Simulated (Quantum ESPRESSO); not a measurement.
# Energy-loss spectra of BeSe at finite momentum, part 2 of 2

What would EELS show for BeSe at finite q? The cell comes from an older database entry, whose edges can differ from later determinations, mostly by under a per cent.

Quantum ESPRESSO 7.5; DFT, PBE, plane waves with norm-conserving potentials (PseudoDojo), scalar-relativistic, Liouville-Lanczos linear response at finite momentum transfer.

So far. Step 2 (Ground state): There is a gap, 2.54 eV on this mesh (points off the mesh can give less).

The database entry behind the starting cell differs from later determinations by our own check (about 1.3 % short), so it need not match the best structure at ambient conditions.

## (4) Loss function, TDDFT (continued)

|q| = 0.30 Å⁻¹. The momentum lies along (1.00, 0.00, 0.00); sum at mesh points, not converged in k. Table of loss function −Im 1/ε(q,E), q = 0.30 Å⁻¹ by energy loss; read off at these points:

```
energy loss (eV)  loss function −Im 1/ε(q,E), q = 0.30 Å⁻¹
             0.0                                         0
             2.5                                   0.00406
             5.0                                   0.00996
             7.5                                    0.0265
            10.0                                     0.245
            12.5                                     0.439
            15.0                                     0.793
            17.5                                      1.77
            20.0                                      3.03
            22.5                                      1.36
            25.0                                     0.537
            27.5                                     0.274
            30.0                                     0.166
            32.5                                     0.109
            35.0                                    0.0754
            37.5                                    0.0538
            40.0                                    0.0399
```

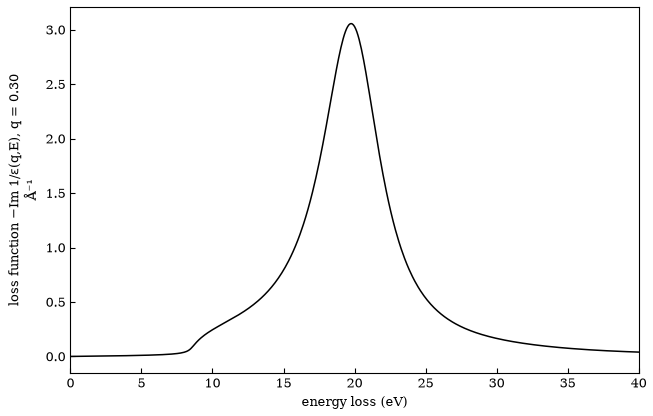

Loss function −Im 1/ε(q,E), q = 0.30 Å⁻¹ against energy loss.

The loss function −Im 1/ε(q,E), q = 0.30 Å⁻¹ has its highest peak at 19.8 eV.

## (5) Loss function, RPA

At finite momentum transfer the loss function −Im 1/ε shows plasmons and single-particle transitions.

eels.in reads:

```
&lr_input
  prefix = 'x'
  outdir = './tmp'
  restart = .false.
/
&lr_control
  calculator = 'lanczos'
  itermax = 300
  q1 = 0.17117
  q2 = 0.0
  q3 = 0.0
  approximation = 'RPA_with_CLFE'
  pseudo_hermitian = .true.
/
```

spectrum.in reads:

```
&lr_input
  prefix = 'x'
  outdir = './tmp'
  eels = .true.
  itermax0 = 300
  itermax = 20000
  extrapolation = 'osc'
  epsil = 0.02205
  units = 1
  start = 0.0
  end = 40
  increment = 0.08
/
```

Started as:

```console
> mpirun -n 4 turbo_eels.x -nk 4 -in eels.in
> turbo_spectrum.x -in spectrum.in
```

The log of the run:

```text
[banner, memory and clock lines left out]

     IMPORTANT: XC functional enforced from input :
     Exchange-correlation= PBE
                           (   1   4   3   4   0   0   0)
     Any further DFT definition will be discarded

     G-vector sticks info

     I. Timrov, N. Vast, R. Gebauer, and S. Baroni,
     Electron energy loss and inelastic x-ray scattering cross sections
     from time-dependent density-functional perturbation theory
     Phys. Rev. B 88, 064301 (2013); ibid. 91, 139901 (2015).

     I. Timrov, N. Vast, R. Gebauer, and S. Baroni,
[...]
Lanczos iteration:    299
     alpha(00000299)=  0.000000
     beta (00000299)= 47.952697
     gamma(00000299)= 47.952697
     z1=       1  0.000000000000000E+00  0.000000000000000E+00

     Lanczos iteration:    300
     alpha(00000300)=  0.000000
     beta (00000300)= 48.351455
     gamma(00000300)= 48.351455
     z1=       1 -0.362033582614519E-02 -0.139572915907932E-13
     End of Lanczos iterations

     Finished linear response calculation...

                                        0.00s GPU  (     150 calls)
                                        0.00s GPU  (    6150 calls)

     US routines

     EELS routines
                                        0.00s GPU  (     150 calls)
```

Wall time 8 min (4 MPI ranks of Arm Neoverse V1, shared host); peak memory 0.28 GiB; 32 min of CPU time.

Read-outs, printed or worked out from the files:

* f-sum rule violated by: 66.96 %
* centre of weight of the strongest loss peak in the window: 19.77 eV

The loss function −Im 1/ε(q,E), q = 0.30 Å⁻¹ has structure finer than the step of the table below, so its rows give means over 5 eV, whole bins alone (the curve runs from 0 to 40 eV). Peaks (eV: height): 19.8: 2.73.

|q| = 0.30 Å⁻¹. The momentum lies along (1.00, 0.00, 0.00); sum at mesh points, not converged in k. Table of loss function −Im 1/ε(q,E), q = 0.30 Å⁻¹ by energy loss; means over each step:

```
energy loss (eV)  loss function −Im 1/ε(q,E), q = 0.30 Å⁻¹
               5                                    0.0114
              10                                     0.234
              15                                     0.877
              20                                      2.23
              25                                     0.678
              30                                     0.205
              35                                    0.0985
```

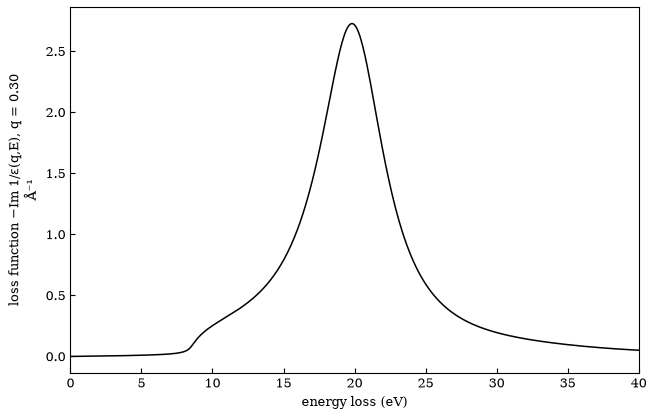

Loss function −Im 1/ε(q,E), q = 0.30 Å⁻¹ against energy loss.

The centre of weight of the strongest loss peak goes from 19.7 to 19.8 eV, at about the same cost.

## (6) Outcome

| Quantity | Value |
| --- | --- |
| centre of weight of the strongest loss peak in the window (loss function, TDDFT, q = 0.30 per Å) | 19.7 eV |
| centre of weight of the strongest loss peak in the window (loss function, RPA, q = 0.30 per Å) | 19.8 eV |

The centre of weight of the loss peak changes by under 1 % in “loss function, RPA”. At q = 0.30 Å⁻¹ the loss function has distinct maxima near 19.8 eV. Heights and fine structure depend on the k-mesh and the broadening typed, and on the length of the Lanczos chain. The window ends at 40 eV, and stronger loss can lie above it. Excitons are missing, and the PBE gap shifts the onset of loss.

[Machine, clock, banner and «Message from routine» lines are left out of the logs.]

[Logs are printed without paths, hosts, clocks, repeated set-up lines and the standing remarks that a program may print on its own settings, such as how far it seeks lower states.]

[Hosts, paths, dates, database ids (printed as entryN), source tags and the programs' standing remarks are cut or masked in the printed files.]
